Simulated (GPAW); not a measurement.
# How AlN absorbs and reflects light

Wanted: where AlN starts to absorb, how strongly, and its refractive index.

Calculated with GPAW 26.7.0; DFT, PBE, plane-wave PAW (GPAW data sets), scalar-relativistic, RPA, optical limit.

## (1) Set-up

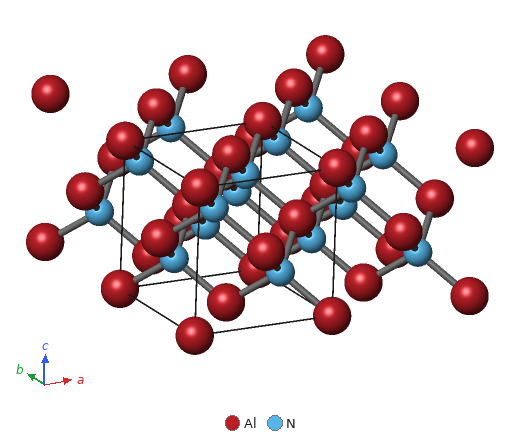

The cell as given, slightly off an axis (aluminium red, nitrogen blue). 2×2×1 cells are drawn. This picture shows the conventional cell, with its axes. Bonds to atoms that aren't drawn are left out. Some periodic images of atoms are drawn too.

## (2) Ground state

First the ground state: is it a metal or has it a gap?

This step: DFT, PBE, plane-wave PAW (GPAW data sets), scalar-relativistic, ground state (GPAW 26.7.0).

File gs.py:

```python
from ase import Atoms
from ase.dft.bandgap import bandgap
from gpaw import GPAW, PW, FermiDirac

atoms = Atoms(['Al', 'N'],
              cell=[[0.000000000000, 2.183993559600, 2.183993559600],
                    [2.183993559600, 0.000000000000, 2.183993559600],
                    [2.183993559600, 2.183993559600, 0.000000000000]],
              scaled_positions=[[0.000000000000, 0.000000000000, 0.000000000000],
                                [0.250000000000, 0.250000000000, 0.250000000000]],
              pbc=[True, True, True])
atoms.calc = GPAW(mode=PW(500), xc='PBE', kpts={'size': (10, 10, 10), 'gamma': True},
                  occupations=FermiDirac(0.05), maxiter=150, txt='gs.txt')
print('energy (eV)', atoms.get_potential_energy())
print('Fermi level (eV)', atoms.calc.get_fermi_level())
print('valence electrons', atoms.calc.get_number_of_electrons())
print('gap (eV)', bandgap(atoms.calc, output=None)[0])
print('direct gap (eV)', bandgap(atoms.calc, direct=True, output=None)[0])
atoms.calc.write('gs.gpw')
```

Launch:

```
> OMP_NUM_THREADS=1 python gs.py
```

Numbers of over 12 decimals in the logs are rounded to 6 here.

The program printed:

```text
__  _  _
 | _ |_)|_||  |
 |__||  | ||/\| - 26.7.0

Versions:
  Python: 3.12.14
  ASE:    3.29.0
  Numpy:  2.5.5
  Scipy:  1.18.1
  Libxc:  7.0.0

Input parameters:
  mode=PW(ecut=500.0),
  kpts=MonkhorstPack(size=(10, 10, 10), gamma=True),
  maxiter=150,
  occupations=Occupations(name='fermi-dirac', width=0.05, fixmagmom=False),
  xc=XC(name='PBE')

Diagonalizing LCAO Hamiltonian
Converting LCAO to pw mode

           N
       Al

Atoms  # Å, Bohr magnetons
|   | symbol |        x |        y |        z |    initial magnetic moments |
| 0 |     Al | 0.000000 | 0.000000 | 0.000000 | ( 0.0000,  0.0000,  0.0000) |
| 1 |      N | 1.091997 | 1.091997 | 1.091997 | ( 0.0000,  0.0000,  0.0000) |

Unit cell  # Å
| periodic |        x |        y |        z |  lengths |    angles |
|      yes | 0.000000 | 2.183994 | 2.183994 | 3.088633 | 60.000000 |
|      yes | 2.183994 | 0.000000 | 2.183994 | 3.088633 | 60.000000 |
|      yes | 2.183994 | 2.183994 | 0.000000 | 3.088633 | 60.000000 |

Number of symmetries: 24
Symmetry operations  # r_c * U_cc + t_c -> r_c
|    | kind |            matrix            |
|  0 |  E   |  1, 0, 0,  0, 1, 0,  0, 0, 1 |
|  1 |  σ   |  1, 0, 0,  0, 0, 1,  0, 1, 0 |
|  2 |  σ   |  1, 0,-1,  0, 1,-1,  0, 0,-1 |
|  3 |  C3  |  1, 0,-1,  0, 0,-1,  0, 1,-1 |
|  4 |  C3  |  1,-1, 0,  0,-1, 1,  0,-1, 0 |
|  5 |  σ   |  1,-1, 0,  0,-1, 0,  0,-1, 1 |
|  6 |  σ   |  0, 1, 0,  1, 0, 0,  0, 0, 1 |
|  7 |  C3  |  0, 1, 0,  0, 0, 1,  1, 0, 0 |
|  8 |  C2  |  0, 1,-1,  1, 0,-1,  0, 0,-1 |
|  9 |  S4  |  0, 1,-1,  0, 0,-1,  1, 0,-1 |
| 10 |  C3  |  0, 0, 1,  1, 0, 0,  0, 1, 0 |
| 11 |  σ   |  0, 0, 1,  0, 1, 0,  1, 0, 0 |
| 12 |  S4  |  0, 0,-1,  1, 0,-1,  0, 1,-1 |
| 13 |  C3  |  0, 0,-1,  0, 1,-1,  1, 0,-1 |
| 14 |  S4  |  0,-1, 1,  1,-1, 0,  0,-1, 0 |
| 15 |  C2  |  0,-1, 1,  0,-1, 0,  1,-1, 0 |
| 16 |  C3  |  0,-1, 0,  1,-1, 0,  0,-1, 1 |
| 17 |  S4  |  0,-1, 0,  0,-1, 1,  1,-1, 0 |
| 18 |  S4  | -1, 1, 0, -1, 0, 1, -1, 0, 0 |
| 19 |  C3  | -1, 1, 0, -1, 0, 0, -1, 0, 1 |
| 20 |  C3  | -1, 0, 1, -1, 1, 0, -1, 0, 0 |
| 21 |  S4  | -1, 0, 1, -1, 0, 0, -1, 1, 0 |
| 22 |  σ   | -1, 0, 0, -1, 1, 0, -1, 0, 1 |
| 23 |  C2  | -1, 0, 0, -1, 0, 1, -1, 1, 0 |

BZ-sampling:
  Number of BZ points: 1000
  Number of IBZ points: 47

  Monkhorst-Pack size: [10, 10, 10]
  Monkhorst-Pack shift: [0.05, 0.05, 0.05]

K-points  # in reciprocal-cell coordinates
|     |                                coordinates |     weight |
|   0 | (  0.00000000,   0.00000000,   0.00000000) | 0.00100000 |
|   1 | (  0.10000000,   0.10000000,   0.00000000) | 0.00600000 |
|   2 | (  0.10000000,   0.10000000,   0.10000000) | 0.00800000 |
|   3 | (  0.20000000,   0.10000000,   0.10000000) | 0.01200000 |
|   4 | (  0.20000000,   0.20000000,   0.00000000) | 0.00600000 |
|   5 | (  0.20000000,   0.20000000,   0.10000000) | 0.02400000 |
|   6 | (  0.20000000,   0.20000000,   0.20000000) | 0.00800000 |
|   7 | (  0.30000000,   0.20000000,   0.10000000) | 0.02400000 |
|   8 | (  0.30000000,   0.20000000,   0.20000000) | 0.02400000 |
|   9 | (  0.30000000,   0.30000000,   0.00000000) | 0.00600000 |
| ... |                                            |            |
|  46 | (  0.50000000,   0.50000000,   0.50000000) | 0.00400000 |

Plane wave coefficients: 544
Cutoff: 500.0 eV

Spin-components: 1 (collinear spins)
Bands:           8
Projectors:      10
Spin-degeneracy: 2
Datatype:        complex128

Parallelization:
  kpt:    1
  domain: 1
  band:   1

Density:
  Valence electrons: 8.0
  Components: 1
  Grid points: [16 16 16]
  Charge: 0.0  # |e|

Potential:
  Grid points: [16 16 16]

species:
  Al:
    name:    Aluminium
    id:
    Z:       13.0
    valence: 3
    core:    10
    charge:  0.0  # [|e|]
    compensation charges:
      type: gauss
      rc: 0.34  # [Å]
      lmax: 2
    cutoffs:
      filter: 1.91  # [Å]
      core: 2.36  # [Å]
    projectors
    | kind |    occ | energy [eV] | rcut [Å] |
    |   3s |  2.000 |      -7.753 |    1.085 |
    |   3p |  1.000 |      -2.712 |    1.085 |
    |    s |        |      19.459 |    1.085 |
    |    p |        |      24.499 |    1.085 |
    |    d |        |       0.000 |    1.085 |

    Using partial waves for Al as LCAO basis

  N:
    name:    Nitrogen
    id:
    Z:       7.0
    valence: 5
    core:    2
    charge:  0.0  # [|e|]
    compensation charges:
      type: gauss
      rc: 0.18  # [Å]
      lmax: 2
    cutoffs:
      filter: 1.11  # [Å]
      core: 0.96  # [Å]
    projectors
    | kind |    occ | energy [eV] | rcut [Å] |
    |   2s |  2.000 |     -18.583 |    0.603 |
    |   2p |  3.000 |      -7.089 |    0.529 |
    |    s |        |       8.629 |    0.603 |
    |    p |        |      20.123 |    0.529 |
    |    d |        |       0.000 |    0.577 |

    Using partial waves for N as LCAO basis

Reference energy: -8085.144769  # eV

eigensolver:
  PPCG
  Converge bands: occupied
  niter=2

density mixing:
  MSR1-Mixer
  Pratt-step length: 0.05
  Maximum mixing coefficient: 0.75
  Old densities: 10
  SVD Regularization: 0.005
  Good broyden scale: 1.0
  Trust region scale: 1.0
  Backstep threshold: 4.0
  History deletion threshold: 6.0
  Fourier metric: weight=20.0, sigma=0.015

occupation numbers:
  Fermi-Dirac:
    width: 0.0500  # eV

poisson solver:
  ecut: 4000.0  # eV

xc functional:
  name: PBE with 2 nearest neighbor stencil

convergence criteria:
- Maximum [total energy] change in last 3 cyles: 0.0005 eV / valence electron
- Maximum integral of absolute [dens]ity change: 0.0001 electrons / valence electron
- Maximum integral of absolute [eigenst]ate change: 4e-08 eV^2 / valence electron
maximum number of iterations: 150

SCF iterations
|iter     |      energy | eigst |  dens |
|iter:   1||  -16.041875 | -0.28 |       |
|iter:   2||  -15.570723 | -2.03 | -0.56 |
|iter:   3||  -14.197752 | -0.66 | -0.61 |
|iter:   4||  -14.207266 | -2.90 | -1.25 |
|iter:   5||  -14.212464 | -3.42 | -1.56 |
|iter:   6||  -14.212523 | -5.21 | -2.75 |
|iter:   7||  -14.212536c| -6.36 | -3.13 |
|iter:   8||  -14.212536c| -8.34c| -4.44c|

Converged in 8 steps
SCF loop duration: 3.127 s (0.391 s/step)
Energy contributions relative to reference atoms: (reference = -8085.144769)

Energy contributions:
  Kinetic:          14.607931
  Coulomb:         -11.690358
  Zero:             -0.069473
  External:          0.000000
  Xc:              -17.060636
  Entropy:          -0.000000
  Spinorbit:         0.000000
  ----------------------------
  Free energy:     -14.212536
  Extrapolated:    -14.212536

dipole moment: (-8.615156, -8.615156, -8.615156)  # |e|*Ang

Fermi level: 6.986
Eigenvalues  # (at kpt = [0.000, 0.000, 0.000])
| band index |      eig [eV] | occ [0-2] |
|          0 |        -9.073 |     2.000 |
|          1 |         6.011 |     2.000 |
|          2 |         6.011 |     2.000 |
|          3 |         6.011 |     2.000 |
|          4 |        10.122 |     0.000 |
|          5 |        18.554 |     0.000 |
|          6 |        18.554 |     0.000 |
|          7 |        18.554 |     0.000 |

Gap: 3.278 eV
Transition (v -> c):
  (s=0, k=0, n=3, [0.00, 0.00, 0.00]) -> (s=0, k=41, n=4, [0.50, 0.50, 0.00])
Direct/indirect transitions are different
Direct gap: 4.111 eV
Transition at: (s=0, k=0, n=3, [0.00, 0.00, 0.00])

--- standard output ---
energy (eV) -14.212536
Fermi level (eV) 6.986131
valence electrons 8.0
gap (eV) 3.278037
direct gap (eV) 4.110777
```

Elapsed: 4.7 s, on 1 thread of Arm Neoverse V1, shared host; peak memory 0.12 GiB.

This step gave:

* energy: -14.21 eV
* Fermi energy: 6.986 eV
* gap on the k-mesh: 3.278 eV
* direct gap on the mesh: 4.111 eV
* electrons: 8

There is a gap, 3.28 eV on this mesh (points off the mesh can give less), so no carriers' term is needed.

## (3) Bands for the response

The response needs many more empty bands than the density does.

This step: DFT, PBE, plane-wave PAW (GPAW data sets), scalar-relativistic, bands at fixed density (GPAW 26.7.0).

File nscf.py:

```python
from ase.dft.bandgap import bandgap
from gpaw import GPAW, FermiDirac

calc = GPAW('gs.gpw').fixed_density(kpts={'size': (18, 18, 18), 'gamma': True}, nbands=30, convergence={'bands': 24},
                                    occupations=FermiDirac(0.001), txt='nscf.txt')
print('gap (eV)', bandgap(calc, output=None)[0])
print('direct gap (eV)', bandgap(calc, direct=True, output=None)[0])
print('top band over the Fermi level (eV)', min(calc.get_eigenvalues(kpt=k)[23] for k in range(len(calc.get_ibz_k_points()))) - calc.get_fermi_level())
calc.write('full.gpw', mode='all')
```

Launch:

```
> OMP_NUM_THREADS=1 python nscf.py
```

The program printed:

```text
Diagonalizing LCAO Hamiltonian
Converting LCAO to pw mode
convergence criteria:
- Maximum integral of absolute [eigenst]ate change: 4e-08 eV^2 / valence electron
maximum number of iterations: 150

SCF iterations
|iter     |      energy | eigst |  dens |
|iter:   1||             | +3.46 |       |
|iter:   2||             | +1.79 |       |
|iter:   3||             | -0.50 |       |
|iter:   4||             | -2.03 |       |
|iter:   5||             | -3.63 |       |
|iter:   6||             | -4.78 |       |
|iter:   7||             | -6.11 |       |
|iter:   8||             | -6.93 |       |
|iter:   9||             | -7.60c|       |
SCF steps: 9
  __  _  _
 | _ |_)|_||  |
 |__||  | ||/\| - 26.7.0

Versions:
  Python: 3.12.14
  ASE:    3.29.0
  Numpy:  2.5.5
  Scipy:  1.18.1
  Libxc:  7.0.0

Input parameters:
  mode=PW(ecut=500.0),
  convergence={'bands': 24},
  gpts=array([16, 16, 16]),
  kpts=MonkhorstPack(size=(18, 18, 18), gamma=True),
  maxiter=150,
  nbands=30,
  occupations=Occupations(name='fermi-dirac', width=0.001, fixmagmom=False),
  parallel={},
  xc=XC(name='PBE')

--- standard output ---
gap (eV) 3.278037
direct gap (eV) 4.110777
top band over the Fermi level (eV) 43.488585
```

Run time: 44 s. Hardware: 1 thread; peak memory 0.2 GiB.

## (4) Dielectric function, RPA

Transitions between filled and empty bands, summed over the zone, give the optical response, so mesh, band count and broadening shape it.

The induced potential is part of this response.

This step: DFT, PBE, plane-wave PAW (GPAW data sets), scalar-relativistic, RPA, optical limit (GPAW 26.7.0).

File df.py:

```python
from gpaw.response.df import DielectricFunction

df = DielectricFunction('full.gpw', frequencies={'type': 'nonlinear', 'domega0': 0.03, 'omega2': 8},
                        ecut=60,
                        eta=0.2,
                        nbands=24,
                        txt='df.txt')
for direction in ['x']:
    df.get_dielectric_function(xc='RPA', direction=direction, filename=f'df_{direction}.csv')
```

Launch:

```
> OMP_NUM_THREADS=1 python df.py
```

The program printed:

```text
Using integrator: PointIntegrator
NonLinearFrequencyDescriptor(from 0.000 to 70.275 eV, 506 points)
Nonperiodic BCs:  [False False False]
Using integrator: PointIntegrator
NonLinearFrequencyDescriptor(from 0.000 to 70.275 eV, 506 points)
Nonperiodic BCs:  [False False False]

Calculating chi0 body with:
    Ground state adapter containing:
    Number of spins: 1
    Number of kpoints: 5832
    Number of irreducible kpoints: 195
    Number of completely occupied states: 4
    Number of partially occupied states: 4

    Linear response parametrization:
    q_c: [0.0, 0.0, 0.0]
    Number of frequency points: 506
    Planewave cutoff: 60.0
    Number of bands: 24
    Number of planewaves: 15
    Broadening (eta): 0.2

Integrating chi0 body.

Symmetries of q_c:
    Direct symmetries (Uq -> q): 24
    Indirect symmetries (TUq -> q): 24
In total 48 allowed symmetries.

195 groups of equivalent kpoints. 96.656379% reduction.

Integral kind: spectral function

Calculating chi0 optical extensions with:
    Ground state adapter containing:
    Number of spins: 1
    Number of kpoints: 5832
    Number of irreducible kpoints: 195
    Number of completely occupied states: 4
    Number of partially occupied states: 4

    Linear response parametrization:
    Number of frequency points: 506
    Planewave cutoff: 60.0
    Number of bands: 24
    Number of planewaves: 15
    Broadening (eta): 0.2
Integrating chi0 head and wings.

Symmetries of q_c:
    Direct symmetries (Uq -> q): 24
    Indirect symmetries (TUq -> q): 24
In total 48 allowed symmetries.

195 groups of equivalent kpoints. 96.656379% reduction.

Integral kind: spectral function wings
```

Elapsed: 6 s, on 1 thread; peak memory 0.21 GiB.

Read-outs, printed or worked out from the files:

* electronic dielectric constant ε∞, mean over x, y and z (by symmetry where fewer were run): 4.423
* main peak of Im epsilon, first axis: 7.678 eV
* centre of weight of the strongest loss peak in the window: 21.48 eV

Some rows of df_x.csv (energy; Re and Im without local fields; Re and Im with them):

```text
0.000000, 4.733024, 0.000000, 4.422639, -0.000000
0.651243, 4.757387, 0.015156, 4.445112, 0.013984
1.347938, 4.840673, 0.033402, 4.522009, 0.030867
2.095014, 5.009519, 0.058920, 4.678276, 0.054633
2.898142, 5.323692, 0.103247, 4.970556, 0.096464
3.763875, 5.965258, 0.230398, 5.575446, 0.220747
4.699832, 7.030369, 1.071211, 6.534349, 1.072439
5.714917, 7.354381, 3.448282, 6.734897, 3.246856
6.819608, 6.264622, 5.970752, 5.733633, 5.494987
8.026317, 1.660015, 7.211247, 1.337130, 6.618642
9.349861, 2.532307, 4.275002, 2.310787, 3.505690
10.808071, 2.065374, 5.185587, 1.544503, 4.034125
12.422601, -0.258469, 5.400351, 0.796896, 4.015170
14.220012, -1.695399, 2.763270, -0.910997, 2.950582
16.233242, -1.175528, 1.108677, -1.040093, 1.302490
18.503643, -0.541849, 0.515138, -0.507192, 0.634815
21.083856, -0.017751, 0.347256, 0.020949, 0.380719
24.041937, 0.382046, 0.217388, 0.387063, 0.219654
27.467452, 0.517640, 0.234224, 0.529530, 0.182884
31.480701, 0.564837, 0.243720, 0.679571, 0.200737
```

The Im ε, E ∥ x has structure finer than the step of the table below, so its rows give means over 2.5 eV, whole bins alone (the curve runs from 0 to 36 eV). Peaks (eV: height): 7.67: 6.75, 12.83: 4.54.

Values under the direct gap are tails of Lorentzian lines. The Im ε, E ∥ x by photon energy; means over each step:

```
photon energy (eV)  Im ε, E ∥ x
               2.5       0.0859
               5.0         1.86
               7.5         5.66
              10.0         3.73
              12.5         4.05
              15.0         2.35
              17.5        0.910
              20.0        0.424
              22.5        0.272
              25.0        0.268
              27.5        0.203
              30.0        0.184
              32.5        0.214
```

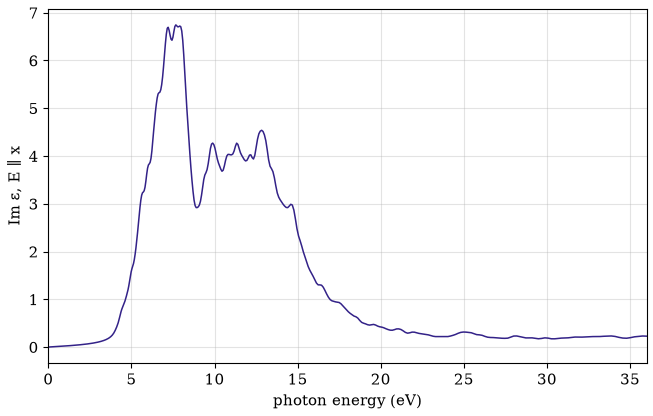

Im ε, E ∥ x, plotted against photon energy.

The Re ε, E ∥ x by photon energy:

```
photon energy (eV)  Re ε, E ∥ x
                 0         4.42
                 5         6.80
                10         1.59
                15        -1.50
                20       -0.156
                25        0.426
                30        0.613
                35        0.712
```

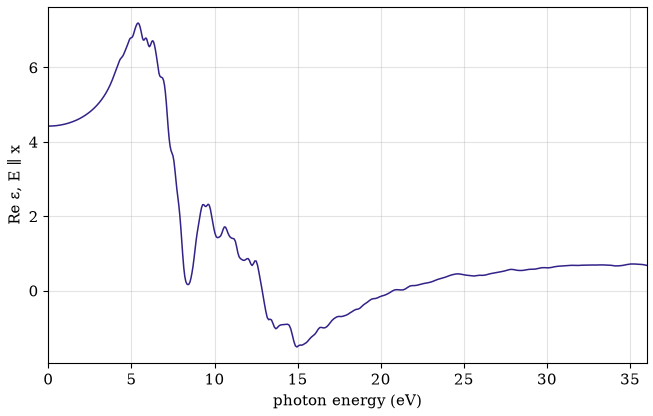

Re ε, E ∥ x, plotted against photon energy.

Values under the direct gap are tails of Lorentzian lines. Table of Im ε, E ∥ x by photon energy; read off at these points:

```
photon energy (eV)  without local fields  with local fields
               0.0                     0                  0
               2.0                0.0551             0.0511
               4.0                 0.342              0.334
               6.0                  4.08               3.79
               7.7                  7.25               6.74
               8.0                  7.25               6.66
              10.0                  4.59               4.19
              11.3                  5.79               4.24
              12.0                  5.41               3.94
              12.8                  5.24               4.53
              14.0                  2.89               3.05
              16.0                  1.19               1.43
              18.0                 0.596              0.758
              20.0                 0.371              0.421
              22.0                 0.282              0.312
              24.0                 0.216              0.219
              26.0                 0.284              0.252
              28.0                 0.305              0.230
              30.0                 0.238              0.189
              32.0                 0.227              0.208
              34.0                 0.174              0.227
              36.0                 0.126              0.228
```

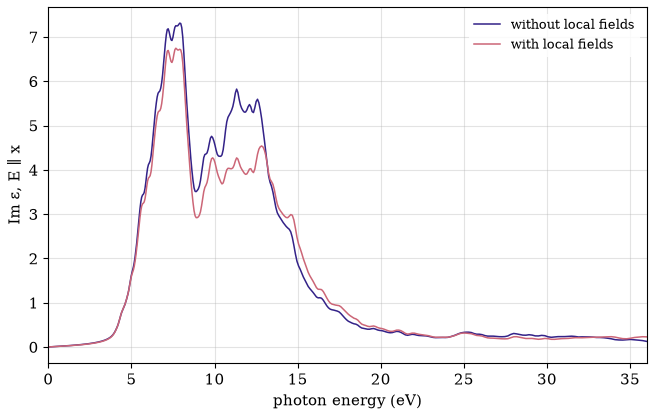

Im ε, E ∥ x against photon energy.

The loss function −Im 1/ε at q → 0, E ∥ x has structure finer than the step of the table below, so its rows give means over 2.5 eV, whole bins alone (the curve runs from 0 to 36 eV). Peaks (eV: height): 21.48: 3.19.

Values under the direct gap are tails of Lorentzian lines. Table of loss function −Im 1/ε at q → 0, E ∥ x by energy loss; means over each step:

```
energy loss (eV)  loss function −Im 1/ε at q → 0, E ∥ x
             2.5                                0.00342
             5.0                                 0.0350
             7.5                                  0.136
            10.0                                  0.221
            12.5                                  0.238
            15.0                                  0.333
            17.5                                  0.698
            20.0                                   2.08
            22.5                                   2.40
            25.0                                   1.11
            27.5                                  0.676
            30.0                                  0.447
            32.5                                  0.417
```

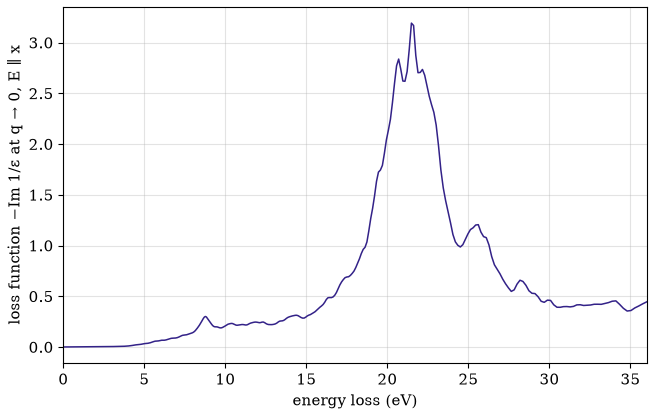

Loss function −Im 1/ε at q → 0, E ∥ x, plotted against energy loss.

Table of refractive index n and extinction k by photon energy:

```
photon energy (eV)      n       k
                 0   2.10       0
                 2   2.16  0.0118
                 4   2.42  0.0690
                 6   2.67   0.708
                 8   2.04    1.63
                10   1.74    1.20
                12   1.56    1.26
                14   1.06    1.43
                16  0.580    1.23
                18  0.419   0.905
                20  0.383   0.550
                22  0.487   0.320
                24  0.640   0.171
                26  0.668   0.188
                28  0.766   0.150
                30  0.792   0.119
                32  0.833   0.125
                34  0.830   0.137
                36  0.835   0.137
```

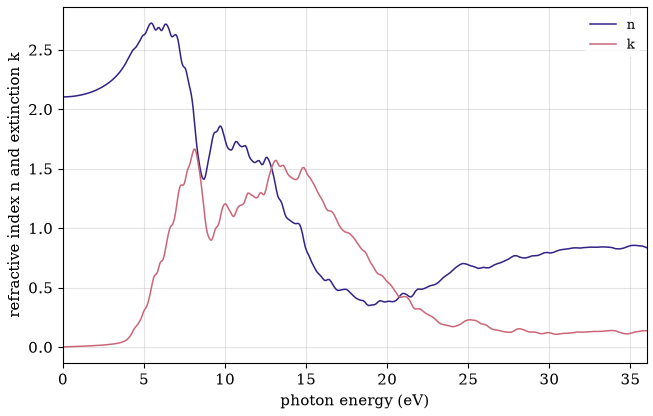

Refractive index n and extinction k against photon energy.

At chosen wavelengths:

```
wavelength (nm)     n      k  R (%)     1/α
           1064  2.12  0.006   12.9   14 µm
            800  2.13  0.009   13.1  7.4 µm
            633  2.15  0.012   13.4  4.4 µm
            450  2.21  0.020   14.3  1.8 µm
            365  2.29  0.032   15.4  914 nm
            308  2.43  0.072   17.4  338 nm
            193  2.71  0.898   25.6   17 nm
```

Below the direct gap, k and the depth come from the tails of the Lorentzian lines, not from transitions.

Rows near the edge hang on the gap, which this functional as a rule makes too small, and phonon-assisted absorption is left out.

## (5) Summary of results

```yaml
electronic_dielectric_constant_eps_infinity_mean_over_x_y_and_z_by_symmetry_where_fewer_were_run_rpa: 4.42
main_peak_of_im_epsilon_first_axis: 7.68 eV
centre_of_weight_of_the_strongest_loss_peak_in_the_window_first_axis: 21.5 eV
```

In words: At this level (PBE, RPA) AlN has ε∞ = 4.42 and n = 2.11 at 1550 nm, and Im ε peaks at 7.7 eV. On the mesh the gap is 3.28 eV and the least direct gap 4.11 eV, so on this mesh the band edges lie at different points. Local fields change the static value along x from 4.73 to 4.42 (-7 %). Distinct maxima of Im ε, read by a parabola through the highest points, lie at 7.20 eV (6.7), 7.68 eV (6.7), 11.34 eV (4.3) and 12.83 eV (4.5). Excitons and phonon-assisted transitions are missing; PBE gaps are as a rule too small, which pulls the onset down and ε∞ up. The sum runs over mesh points, so small or evenly spaced maxima can still be ripples of the mesh.

[Machine, clock and banner lines and Python warnings are left out of the logs.]

[Logs are printed without paths, hosts, clocks, repeated set-up lines and the standing remarks that a program may print on its own settings, such as how far it seeks lower states.]

[Hosts, paths, dates, database ids (printed as entryN), source tags and the programs' standing remarks are cut or masked in the printed files.]
